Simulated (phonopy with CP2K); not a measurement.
# How the atoms of ZrO₂ vibrate

ZrO₂, tetragonal, space group P4₂/nmc (No. 137). The arrows show how the atoms move in three of the vibrations at the zone centre; half a period later all arrows turn round. Modes computed with LDA in CP2K and phonopy by finite displacements in a 1 × 1 × 1 supercell.

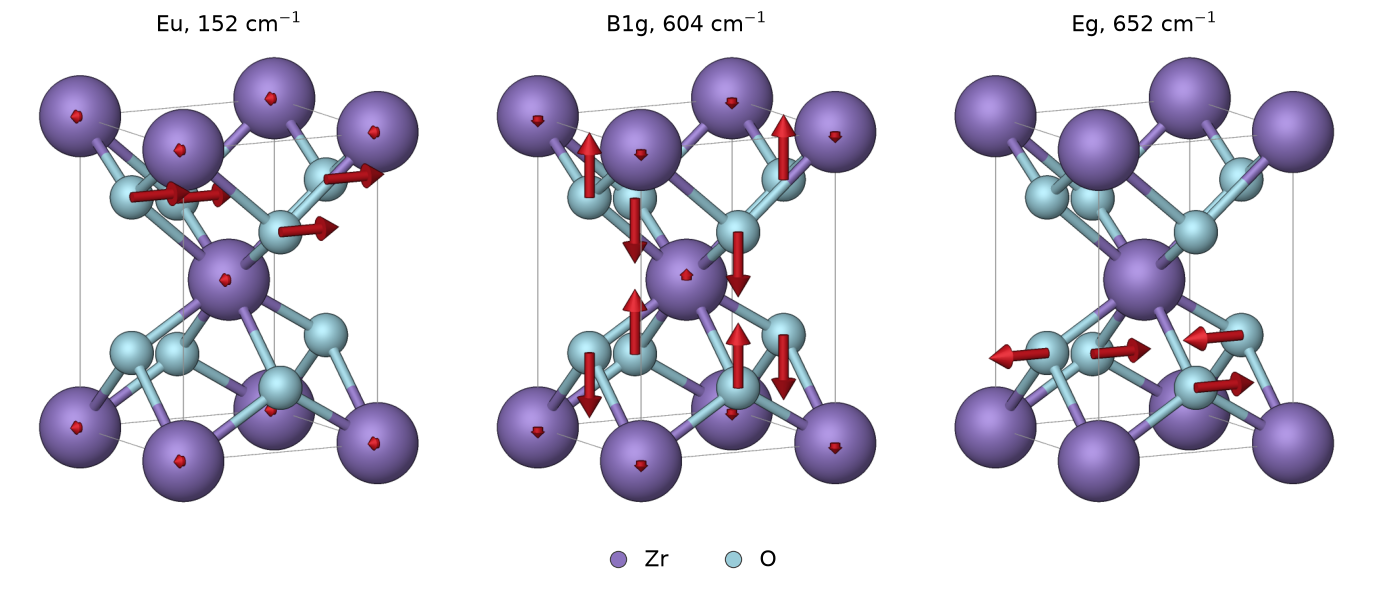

- The Eu mode at 152 cm⁻¹ is twofold, so the motion can also point elsewhere; in it O has 86 % of the kinetic energy.
- The B1g mode at 604 cm⁻¹: O has 92 % of the kinetic energy.
- The Eg mode at 652 cm⁻¹ is twofold, so the motion can also point elsewhere; in it O has 98 % of the kinetic energy.

Pure ZrO₂ takes this form only at high temperature.

The run (CP2K, forces on displaced supercells, LDA, ZrO2, 6 atoms, k-mesh 6×6×4, basis DZVP-MOLOPT-SR-GTH, supercell 1×1×1) took 3.5 min on 4 threads of Intel Xeon Platinum 8488C (Sapphire Rapids), shared host.
